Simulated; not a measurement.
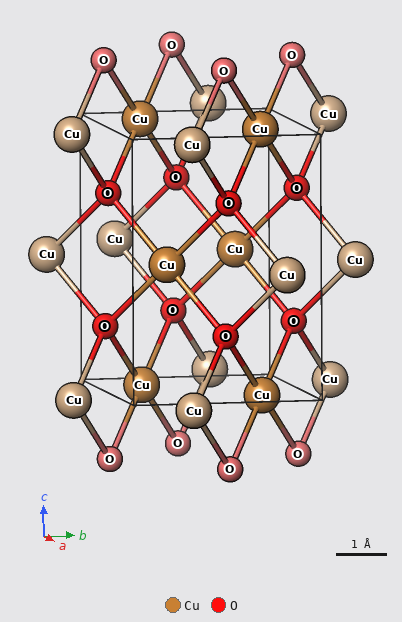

*The structure as given in the input (ball-and-stick view of the cell 2 times as large as that of the calculation, set on its symmetry axes, seen slightly off an axis; neighbours outside the cell are drawn fainter).*

Near neighbours in the crystal (not all of them lie inside the picture): Cu has 4 O at 2.01 Å; O has 4 Cu at 2.01 Å.

## Geometry relaxation, with input and output: CuO (part 1 of 2)

- system: CuO (C2/c, 4 atoms in the cell)
- method: DFT PBE+U, scalar-relativistic, plane waves, PAW, Ueff = 4 eV on Cu d, spin-polarised

The structure derives from an entry of the Crystallography Open Database. Figures and captions count atoms from 1; the log counts them from 0 in places.

## Input
```yaml
crystal:
  lattice:
    - [2.271658311, -1.9457493937, 0.1502436569]
    - [2.271658311, 1.9457493937, 0.1502436569]
    - [-0.4959014255, 0.0, 5.3435576326]
  atoms:
    - { symbol: Cu, position: [0.0, 0.5, 0.0], spin: 0.64 }
    - { symbol: Cu, position: [0.5, 0.0, 0.5], spin: 0.64 }
    - { symbol: O, position: [0.5100042403, 0.4899957597, 0.25] }
    - { symbol: O, position: [0.4899957597, 0.5100042403, 0.75] }
basis:
  ecutwfc: 420
  ecutrho_ratio: 4
kpoints:
  mp_grid: { grid: [8, 8, 4] }
hamiltonian:
  xc: pbe
  hubbard:
    sites:
      - { species: Cu, l: d, u_eff: 4.0, starting_ns: start.occupation_matrices }
    ns_hold: { iters: 6 }
scf:
  occupations: { method: gaussian, width: 0.05 }
  lower_state_search: "off"
output:
  forces: true
  stress: true
  eigenvalues: true
  populations: true
magnetization:
  spin_polarized: true
relax:
  f_tol: 0.04
  max_steps: 40
  cell: { stress_tol: 0.4, fix: [volume] }
```

Hardware: 8 threads of Arm Neoverse V2, 24 GiB of memory available, shared host.

Launch command:
```bash
dft run input.yaml --threads 8 --pin off --max-ram 22528MiB --backend cpu --events-out ev --progress --plain --runs-dir out
```

## Output
```
Cu: projections on atomic orbitals take those of the free atom [Ne] 3s2 3p6 3d10 4s1, of charge +0.00 (hamiltonian.pseudopotentials.projection_atoms); the dataset's partial waves leave at most 2.0e-6 of an orbital's norm unspanned inside its sphere
O: projections on atomic orbitals take those of the free atom [He] 2s2 2p4, of charge +0.00 (hamiltonian.pseudopotentials.projection_atoms); the dataset's partial waves leave at most 1.9e-8 of an orbital's norm unspanned inside its sphere
hamiltonian.hubbard.sites[].starting_ns: atoms 0, 1 take their starting occupation matrices from start.occupation_matrices, whose run converged (SHA-256 )
Engine: dft, aarch64-unknown-linux-gnu
Pseudopotentials: kind: paw
Pseudopotential: Cu, paw, valence charge 19, recommended cutoff 420 eV (normal), Cu.paw
Pseudopotential: O, paw, valence charge 6, recommended cutoff 420 eV (normal), O.paw
Functional definition: PBE
  parameter kappa = 0.804
  parameter beta = 0.06672455060314922
  exchange = pbe_x(kappa = kappa, mu = beta*pi^2/3)
  correlation = pbe_c(beta = beta)
Crystal: 4 atoms, lattice volume = 47.528 Å³
Basis set: ecut = 420 eV, 917 PW (Γ), exchange–correlation on 48×48×72 points (8 copies of the dense FFT grid, shifted against one another)
Bands: 31, of which v1, the nominal top of the filled ones, is band 25 counted from 1 (24 counted from 0)
Symmetry: 4 space group operations
Space group: C2/c (ITA 15), of the structure as read, at distance tolerance 3.6e-5 Å
Magnetic group: BNS 15.85 (UNI 92), of the structure as read, at distance tolerance 3.6e-5 Å
k-points: 78 of 256
Non-local potential: Cu, projectors of the file, l = 0: 3, l = 1: 2, l = 2: 3, l = 3: 1
Non-local potential: O, projectors of the file, l = 0: 2, l = 1: 2, l = 2: 1
PAW form: soft (Blöchl's): semilocal exchange-correlation on the pseudo side does not see the compensation charge
PAW one-centre angular grid: Cu, 590 points (default); XC on 64 Gauss nodes
PAW one-centre angular grid: O, 110 points (default); XC on 64 Gauss nodes
Initial density: superposition of atomic densities (chi_scale 0.1, normalization cell, long waves kept (reshape's long-wave potential 0.00 eV rms))
Starting moments: Σ|m| = 1.28 μB on 2 of 4 sites
Initial wavefunctions: pseudopotential atomic-orbital guess
Functional: x = pbe(κ = 0.804, μ = 0.2195149727645171), c = pbe(β = 0.06672455060314922)
iter 1 solved again at ethr=1.25e-3 eV; its pass at ethr=3.10e-3 eV (dr2=6.24e-1 eV) is discarded
SCF iter   1: F=—  HF=-14380.322061 eV  |F-HF|=—  |Δ(HF+E_count)|=         —  Δρ=5.17e-2 (↑2.26e-2 ↓5.17e-2)  dr2=6.31e-1  dr2_m=3.28e-1  M=1.106 μB ∫|m|=1.128 μB  β_m=0.30  ethr=1.25e-3  ⟨swp⟩=1.0  Hψ=23266  notcnv=0
preconditioner: auto → Kerker (q_TF=auto, 2.751 Å⁻¹)  [metal: Δε(μ)=0.006 eV  Ē_g=12.561 eV  σ=0.050 eV  W_gap=0.06  n_scr=16 (ndim 8)  ℏωp=31.4 eV  f_vac=0.013  D(μ)=1.93/eV (n_scr^D=16)]
spin=Collinear: Kerker preconditioning applied to the charge; magnetization (m = ρ↑ − ρ↓) channel mixes plain (no charge-response kernel on spin).
SCF iter   2: F=—  HF=-14380.429382 eV  |F-HF|=—  |Δ(HF+E_count)|=   1.07e-1  Δρ=3.59e-2 (↑2.03e-2 ↓3.59e-2)  dr2=2.71e-1  dr2_m=1.52e-1  M=1.468 μB ∫|m|=1.494 μB  β_m=0.30  ethr=1.25e-3  ⟨swp⟩=2.7  Hψ=7487  notcnv=0
SCF iter   3: F=—  HF=-14380.577841 eV  |F-HF|=—  |Δ(HF+E_count)|=   1.48e-1  Δρ=2.85e-2 (↑1.53e-2 ↓2.85e-2)  dr2=1.56e-1  dr2_m=1.13e-1  M=1.584 μB ∫|m|=1.614 μB  β_m=1.00  ethr=5.42e-4  ⟨swp⟩=2.7  Hψ=8879  notcnv=0  defer=228
SCF iter   4: F=—  HF=-14380.725088 eV  |F-HF|=—  |Δ(HF+E_count)|=   1.47e-1  Δρ=8.04e-3 (↑5.71e-3 ↓8.04e-3)  dr2=1.45e-2  dr2_m=1.71e-2  M=1.729 μB ∫|m|=1.779 μB  β_m=1.00  ethr=3.12e-4  ⟨swp⟩=2.4  Hψ=8628  notcnv=0  defer=230
SCF iter   5: F=—  HF=-14380.748941 eV  |F-HF|=—  |Δ(HF+E_count)|=   2.39e-2  Δρ=4.88e-3 (↑3.08e-3 ↓4.88e-3)  dr2=1.80e-2  dr2_m=2.64e-3  M=1.775 μB ∫|m|=1.836 μB  β_m=1.00  ethr=2.91e-5  ⟨swp⟩=2.5  Hψ=8426  notcnv=0  defer=229
SCF iter   6: F=—  HF=-14380.778712 eV  |F-HF|=—  |Δ(HF+E_count)|=   2.98e-2  Δρ=1.14e-2 (↑3.91e-3 ↓1.14e-2)  dr2=7.78e-2  dr2_m=6.46e-3  M=1.748 μB ∫|m|=1.812 μB  β_m=0.30  ethr=2.91e-5  ⟨swp⟩=2.0  Hψ=8054  notcnv=0  defer=229
SCF iter   7: F=—  HF=-14380.784063 eV  |F-HF|=—  |Δ(HF+E_count)|=   5.35e-3  Δρ=2.20e-3 (↑1.98e-3 ↓2.20e-3)  dr2=3.85e-3  dr2_m=4.69e-4  M=1.783 μB ∫|m|=1.849 μB  β_m=1.00  ethr=2.91e-5  ⟨swp⟩=2.5  Hψ=8518  notcnv=0  defer=250
Mixer restart at iter 7: flushing history
SCF iter   8: F=—  HF=-14380.792768 eV  |F-HF|=—  |Δ(HF+E_count)|=         —  Δρ=1.80e-3 (↑1.80e-3 ↓1.62e-3)  dr2=3.28e-3  dr2_m=1.21e-4  M=1.791 μB ∫|m|=1.860 μB  β_m=1.00  ethr=7.69e-6  ⟨swp⟩=1.0  Hψ=4640  notcnv=0  defer=250
SCF iter   9: F=—  HF=-14380.797275 eV  |F-HF|=—  |Δ(HF+E_count)|=   4.51e-3  Δρ=1.40e-3 (↑1.40e-3 ↓5.73e-4)  dr2=1.05e-3  dr2_m=1.45e-4  M=1.802 μB ∫|m|=1.873 μB  β_m=1.00  ethr=6.55e-6  ⟨swp⟩=1.0  Hψ=4586  notcnv=0  defer=250
SCF iter  10: F=—  HF=-14380.799426 eV  |F-HF|=—  |Δ(HF+E_count)|=   2.15e-3  Δρ=8.23e-4 (↑8.23e-4 ↓2.48e-4)  dr2=2.93e-4  dr2_m=7.73e-5  M=1.810 μB ∫|m|=1.883 μB  β_m=1.00  ethr=2.10e-6  ⟨swp⟩=1.7  Hψ=5482  notcnv=0  defer=250
SCF iter  11: F=—  HF=-14380.800747 eV  |F-HF|=—  |Δ(HF+E_count)|=   1.32e-3  Δρ=9.56e-4 (↑3.10e-4 ↓9.56e-4)  dr2=2.82e-4  dr2_m=9.66e-5  M=1.819 μB ∫|m|=1.893 μB  β_m=1.00  ethr=5.87e-7  ⟨swp⟩=2.0  Hψ=7080  notcnv=0  defer=250
SCF iter  12: F=—  HF=-14380.801667 eV  |F-HF|=—  |Δ(HF+E_count)|=   9.19e-4  Δρ=6.22e-4 (↑3.33e-4 ↓6.22e-4)  dr2=2.07e-4  dr2_m=4.26e-5  M=1.825 μB ∫|m|=1.901 μB  β_m=1.00  ethr=5.64e-7  ⟨swp⟩=1.6  Hψ=5583  notcnv=0  defer=250
SCF iter  13: F=—  HF=-14380.802240 eV  |F-HF|=—  |Δ(HF+E_count)|=   5.73e-4  Δρ=3.49e-4 (↑2.60e-4 ↓3.49e-4)  dr2=9.18e-5  dr2_m=1.86e-5  M=1.830 μB ∫|m|=1.906 μB  β_m=1.00  ethr=4.14e-7  ⟨swp⟩=2.2  Hψ=6653  notcnv=0  defer=250
SCF iter  14: F=—  HF=-14380.802608 eV  |F-HF|=—  |Δ(HF+E_count)|=   3.68e-4  Δρ=4.79e-4 (↑2.46e-4 ↓4.79e-4)  dr2=1.36e-4  dr2_m=1.17e-5  M=1.833 μB ∫|m|=1.910 μB  β_m=0.30  ethr=1.84e-7  ⟨swp⟩=2.0  Hψ=7552  notcnv=0  defer=250
Mixer restart at iter 14: flushing history
spin-set hold released at iteration 14 (site moments contracting): the magnetisation degrees of freedom join the quasi-Newton model from the next iteration; the mixer history was flushed
SCF iter  15: F=—  HF=-14380.802874 eV  |F-HF|=—  |Δ(HF+E_count)|=   2.66e-4  Δρ=6.54e-4 (↑2.27e-4 ↓6.54e-4)  dr2=1.91e-4  dr2_m=4.20e-5  M=1.837 μB ∫|m|=1.914 μB  β_m=0.65  ethr=1.84e-7  ⟨swp⟩=1.0  Hψ=4586  notcnv=0  defer=250
SCF iter  16: F=—  HF=-14380.803222 eV  |F-HF|=—  |Δ(HF+E_count)|=   3.48e-4  Δρ=3.18e-4 (↑3.18e-4 ↓2.74e-4)  dr2=2.62e-5  dr2_m=2.09e-5  M=1.845 μB ∫|m|=1.923 μB  β_m=0.72  ethr=1.84e-7  ⟨swp⟩=2.0  Hψ=8336  notcnv=0  defer=250
SCF iter  17: F=—  HF=-14380.803257 eV  |F-HF|=—  |Δ(HF+E_count)|=   3.48e-5  Δρ=6.04e-4 (↑1.91e-4 ↓6.04e-4)  dr2=1.52e-4  dr2_m=4.41e-5  M=1.853 μB ∫|m|=1.932 μB  β_m=0.71  ethr=5.25e-8  ⟨swp⟩=2.0  Hψ=8500  notcnv=0  defer=250
SCF iter  18: F=—  HF=-14380.803233 eV  |F-HF|=—  |Δ(HF+E_count)|=   2.39e-5  Δρ=1.35e-4 (↑1.18e-4 ↓1.35e-4)  dr2=1.15e-5  dr2_m=4.53e-6  M=1.852 μB ∫|m|=1.931 μB  β_m=0.78  ethr=5.25e-8  ⟨swp⟩=2.0  Hψ=8298  notcnv=0  defer=250
SCF iter  19: F=—  HF=-14380.803233 eV  |F-HF|=—  |Δ(HF+E_count)|=   5.97e-7  Δρ=2.45e-5 (↑2.04e-5 ↓2.45e-5)  dr2=2.63e-7  dr2_m=1.39e-7  M=1.851 μB ∫|m|=1.931 μB  β_m=0.89  ethr=2.31e-8  ⟨swp⟩=2.1  Hψ=6395  notcnv=0  defer=250
iter 20 did not close the SCF: its close was put off for a magnetic moment that had not settled (scf_convergence_deferred on its scf_iter line)
SCF iter  20: F=-14380.803233 eV  HF=-14380.803233 eV  |F-HF|=8.86e-9  |Δ(HF+E_count)|=   6.32e-8  Δρ=9.28e-6 (↑9.28e-6 ↓8.06e-6)  dr2=5.09e-8  dr2_m=2.42e-8  M=1.852 μB ∫|m|=1.931 μB  β_m=0.95  ethr=2.00e-10  ⟨swp⟩=6.4  Hψ=19688  notcnv=0
iter 21 did not close the SCF: its close was put off until two iterations running show no level that it waits for move by more than its bar (scf_convergence_deferred on its scf_iter line)
SCF iter  21: F=-14380.803233 eV  HF=-14380.803233 eV  |F-HF|=4.57e-9  |Δ(HF+E_count)|=   2.79e-8  Δρ=4.62e-6 (↑2.13e-6 ↓4.62e-6)  dr2=1.77e-8  dr2_m=1.56e-9  M=1.852 μB ∫|m|=1.932 μB  β_m=0.97  ethr=1.02e-10  ⟨swp⟩=2.0  Hψ=14178  notcnv=0
SCF iter  22: F=-14380.803233 eV  HF=-14380.803233 eV  |F-HF|=2.89e-10  |Δ(HF+E_count)|=   1.48e-9  Δρ=2.18e-6 (↑9.00e-7 ↓2.18e-6)  dr2=1.65e-9  dr2_m=6.37e-10  M=1.852 μB ∫|m|=1.932 μB  ethr=3.53e-11  ⟨swp⟩=2.0  Hψ=13398  notcnv=0
SCF 1 converged in 22 iterations: F = -14380.803233 eV  dr2 = 1.65e-9
  greatest PAW one-centre occupation: 1.000 electrons in one spin orbital (limit 2), on the Cu atom at site 1 (counted from 0), in its partial waves of l = 0
relax step   1: F+E_penalty+E_count = -14380.80323285 eV  Δ(F+E_penalty+E_count) = +0.000e0 eV  max|allowed force component| = 4.998e-2 eV/Å  Δτ_max = 0.0000 Å  P = -7.607 GPa  Ω = 47.528 Å³  fix = [volume]  reactions: volume -7.607 GPa  (22 SCF iters, dr2 threshold 1.00e-7 eV, accepted)
Initial density: handed on by an earlier stage of this run
Starting moments: Σ|m| = 1.28 μB on 2 of 4 sites; this step starts from the density that it was given
Initial wavefunctions: those handed on with the density
iter 1 solved again at ethr=1.83e-6 eV; its pass at ethr=3.10e-3 eV (dr2=9.14e-4 eV) is discarded
SCF iter   1: F=—  HF=-14380.827125 eV  |F-HF|=—  |Δ(HF+E_count)|=         —  Δρ=1.87e-3 (↑1.03e-3 ↓1.87e-3)  dr2=9.50e-4  dr2_m=4.17e-4  M=1.842 μB ∫|m|=1.923 μB  β_m=0.30  ethr=1.83e-6  ⟨swp⟩=2.0  Hψ=26719  notcnv=0
preconditioner: auto → Kerker (q_TF=auto, 2.751 Å⁻¹)  [metal: Δε(μ)=0.020 eV  Ē_g=12.559 eV  σ=0.050 eV  W_gap=0.22  n_scr=16 (ndim 8)  ℏωp=31.4 eV  f_vac=0.073  D(μ)=0.89/eV (n_scr^D=2)]
spin=Collinear: Kerker preconditioning applied to the charge; magnetization (m = ρ↑ − ρ↓) channel mixes plain (no charge-response kernel on spin).
SCF iter   2: F=—  HF=-14380.827493 eV  |F-HF|=—  |Δ(HF+E_count)|=   3.68e-4  Δρ=1.33e-3 (↑7.15e-4 ↓1.33e-3)  dr2=3.67e-4  dr2_m=2.35e-4  M=1.841 μB ∫|m|=1.921 μB  β_m=0.60  ethr=1.83e-6  ⟨swp⟩=1.0  Hψ=4837  notcnv=0
SCF iter   3: F=—  HF=-14380.828008 eV  |F-HF|=—  |Δ(HF+E_count)|=   5.15e-4  Δρ=2.53e-4 (↑1.67e-4 ↓2.53e-4)  dr2=2.84e-5  dr2_m=7.57e-6  M=1.840 μB ∫|m|=1.919 μB  β_m=0.65  ethr=7.34e-7  ⟨swp⟩=2.1  Hψ=7395  notcnv=0
SCF iter   4: F=—  HF=-14380.828033 eV  |F-HF|=—  |Δ(HF+E_count)|=   2.47e-5  Δρ=7.35e-5 (↑5.22e-5 ↓7.35e-5)  dr2=4.75e-6  dr2_m=4.23e-7  M=1.840 μB ∫|m|=1.919 μB  β_m=0.82  ethr=5.68e-8  ⟨swp⟩=2.3  Hψ=7441  notcnv=0
SCF iter   5: F=—  HF=-14380.828036 eV  |F-HF|=—  |Δ(HF+E_count)|=   2.81e-6  Δρ=3.44e-5 (↑1.82e-5 ↓3.44e-5)  dr2=8.82e-7  dr2_m=4.11e-8  M=1.840 μB ∫|m|=1.919 μB  β_m=0.74  ethr=9.50e-9  ⟨swp⟩=2.0  Hψ=6973  notcnv=0
SCF iter   6: F=—  HF=-14380.828036 eV  |F-HF|=—  |Δ(HF+E_count)|=   4.32e-8  Δρ=4.60e-5 (↑1.56e-5 ↓4.60e-5)  dr2=9.94e-7  dr2_m=1.57e-7  M=1.840 μB ∫|m|=1.918 μB  β_m=0.65  ethr=1.76e-9  ⟨swp⟩=2.0  Hψ=8420  notcnv=0
SCF iter   7: F=—  HF=-14380.828036 eV  |F-HF|=—  |Δ(HF+E_count)|=   2.70e-8  Δρ=2.30e-5 (↑7.68e-6 ↓2.30e-5)  dr2=2.79e-7  dr2_m=3.89e-8  M=1.840 μB ∫|m|=1.918 μB  β_m=0.65  ethr=8.00e-10  ⟨swp⟩=2.3  Hψ=15498  notcnv=0
Mixer restart at iter 7: flushing history
SCF iter   8: F=—  HF=-14380.828036 eV  |F-HF|=—  |Δ(HF+E_count)|=         —  Δρ=1.40e-5 (↑5.03e-6 ↓1.40e-5)  dr2=1.24e-7  dr2_m=1.55e-8  M=1.840 μB ∫|m|=1.918 μB  β_m=0.65  ethr=5.58e-10  ⟨swp⟩=1.0  Hψ=4836  notcnv=0
SCF iter   9: F=—  HF=-14380.828233 eV  |F-HF|=—  |Δ(HF+E_count)|=   1.97e-4  Δρ=2.50e-4 (↑6.35e-5 ↓2.50e-4)  dr2=1.47e-5  dr2_m=8.24e-6  M=1.838 μB ∫|m|=1.916 μB  β_m=0.44  ethr=2.48e-10  ⟨swp⟩=4.2  Hψ=15245  notcnv=0
SCF iter  10: F=—  HF=-14380.828288 eV  |F-HF|=—  |Δ(HF+E_count)|=   5.52e-5  Δρ=1.82e-4 (↑6.64e-5 ↓1.82e-4)  dr2=4.34e-6  dr2_m=4.91e-6  M=1.838 μB ∫|m|=1.916 μB  β_m=0.39  ethr=2.48e-10  ⟨swp⟩=3.0  Hψ=11016  notcnv=0
SCF iter  11: F=—  HF=-14380.828326 eV  |F-HF|=—  |Δ(HF+E_count)|=   3.82e-5  Δρ=2.23e-4 (↑5.03e-5 ↓2.23e-4)  dr2=1.93e-5  dr2_m=4.58e-6  M=1.837 μB ∫|m|=1.915 μB  β_m=0.59  ethr=2.48e-10  ⟨swp⟩=3.0  Hψ=11493  notcnv=0
SCF iter  12: F=—  HF=-14380.828358 eV  |F-HF|=—  |Δ(HF+E_count)|=   3.16e-5  Δρ=3.33e-5 (↑2.09e-5 ↓3.33e-5)  dr2=5.48e-7  dr2_m=5.17e-8  M=1.836 μB ∫|m|=1.914 μB  β_m=0.70  ethr=2.48e-10  ⟨swp⟩=3.0  Hψ=11930  notcnv=0
iter 13 did not close the SCF: its close was put off for a magnetic moment that had not settled (scf_convergence_deferred on its scf_iter line)
SCF iter  13: F=-14380.828359 eV  HF=-14380.828359 eV  |F-HF|=1.10e-7  |Δ(HF+E_count)|=   1.42e-6  Δρ=3.07e-5 (↑9.52e-6 ↓3.07e-5)  dr2=3.67e-7  dr2_m=8.69e-8  M=1.836 μB ∫|m|=1.914 μB  β_m=0.85  ethr=2.48e-10  ⟨swp⟩=5.0  Hψ=19363  notcnv=0
iter 14 did not close the SCF: its close was put off for a magnetic moment that had not settled (scf_convergence_deferred on its scf_iter line)
SCF iter  14: F=-14380.828359 eV  HF=-14380.828359 eV  |F-HF|=3.11e-7  |Δ(HF+E_count)|=   1.21e-7  Δρ=2.49e-5 (↑6.37e-6 ↓2.49e-5)  dr2=2.89e-7  dr2_m=4.42e-8  M=1.836 μB ∫|m|=1.914 μB  β_m=0.91  ethr=2.48e-10  ⟨swp⟩=2.0  Hψ=14680  notcnv=0
SCF iter  15: F=-14380.828359 eV  HF=-14380.828359 eV  |F-HF|=1.72e-9  |Δ(HF+E_count)|=   4.59e-8  Δρ=1.62e-6 (↑1.62e-6 ↓1.26e-6)  dr2=1.58e-9  dr2_m=1.92e-10  M=1.836 μB ∫|m|=1.914 μB  ethr=2.48e-10  ⟨swp⟩=2.0  Hψ=15620  notcnv=0
SCF 2 converged in 15 iterations: F = -14380.828359 eV  dr2 = 1.58e-9
[... from here on the iterations of each SCF are left out, up to the last one ...]
relax step   2: F+E_penalty+E_count = -14380.82835928 eV  Δ(F+E_penalty+E_count) = -2.513e-2 eV  max|allowed force component| = 3.298e-2 eV/Å  Δτ_max = 0.0072 Å  P = -6.540 GPa  Ω = 47.528 Å³  energy of the carried Pulay correction = -3.154e-17 eV  fix = [volume]  reactions: volume -6.540 GPa  (15 SCF iters, dr2 threshold 4.00e-7 eV, accepted)
Basis set: ecut = 420 eV, 909 PW (Γ), exchange–correlation on 48×48×72 points (8 copies of the dense FFT grid, shifted against one another)
preconditioner: auto → Kerker (q_TF=auto, 2.751 Å⁻¹)  [metal: Δε(μ)=0.047 eV  Ē_g=12.583 eV  σ=0.050 eV  W_gap=0.43  n_scr=16 (ndim 8)  ℏωp=31.4 eV  f_vac=0.078  D(μ)=0.83/eV (n_scr^D=2)]
spin=Collinear: Kerker preconditioning applied to the charge; magnetization (m = ρ↑ − ρ↓) channel mixes plain (no charge-response kernel on spin).
SCF 3 converged in 14 iterations: F = -14380.840758 eV  dr2 = 1.79e-7
relax step   3: F+E_penalty+E_count = -14380.84075836 eV  Δ(F+E_penalty+E_count) = -1.240e-2 eV  max|allowed force component| = 1.021e-2 eV/Å  Δτ_max = 0.0148 Å  P = -5.841 GPa  Ω = 47.528 Å³  energy of the carried Pulay correction = +7.065e-15 eV  fix = [volume]  reactions: volume -5.841 GPa  (14 SCF iters, dr2 threshold 4.00e-7 eV, accepted)
Basis set: ecut = 420 eV, 913 PW (Γ), exchange–correlation on 48×48×72 points (8 copies of the dense FFT grid, shifted against one another)
preconditioner: auto → Kerker (q_TF=auto, 2.751 Å⁻¹)  [metal: Δε(μ)=0.047 eV  Ē_g=12.592 eV  σ=0.050 eV  W_gap=0.45  n_scr=16 (ndim 8)  ℏωp=31.4 eV  f_vac=0.080  D(μ)=0.84/eV (n_scr^D=2)]
spin=Collinear: Kerker preconditioning applied to the charge; magnetization (m = ρ↑ − ρ↓) channel mixes plain (no charge-response kernel on spin).
SCF 4 converged in 13 iterations: F = -14380.843755 eV  dr2 = 5.86e-8
relax step   4: F+E_penalty+E_count = -14380.84375517 eV  Δ(F+E_penalty+E_count) = -2.997e-3 eV  max|allowed force component| = 7.917e-4 eV/Å  Δτ_max = 0.0128 Å  P = -5.903 GPa  Ω = 47.528 Å³  fix = [volume]  reactions: volume -5.903 GPa  (13 SCF iters, dr2 threshold 4.00e-7 eV, accepted)
Initial wavefunctions: pseudopotential atomic-orbital guess (no wavefunctions were taken with the density)
preconditioner: auto → Kerker (q_TF=auto, 2.751 Å⁻¹)  [metal: Δε(μ)=0.050 eV  Ē_g=12.596 eV  σ=0.050 eV  W_gap=0.48  n_scr=16 (ndim 8)  ℏωp=31.4 eV  f_vac=0.081  D(μ)=0.82/eV (n_scr^D=2)]
spin=Collinear: Kerker preconditioning applied to the charge; magnetization (m = ρ↑ − ρ↓) channel mixes plain (no charge-response kernel on spin).
the search or the solves at the SCF's close seem to have found levels that the self-consistency loop had missed (the run counts 1). By its estimate they hold under 1e-12 electrons; where the run keeps them, the occupations were computed again with them
SCF 5 converged in 12 iterations: F = -14380.850683 eV  dr2 = 1.54e-9
```

Cost: the PBE+U fixed-volume relaxation behind this (4 atoms in its input) needed 18 s on 8 threads of Arm Neoverse V2. The machine was shared, so the time is rough. The program was a development build.
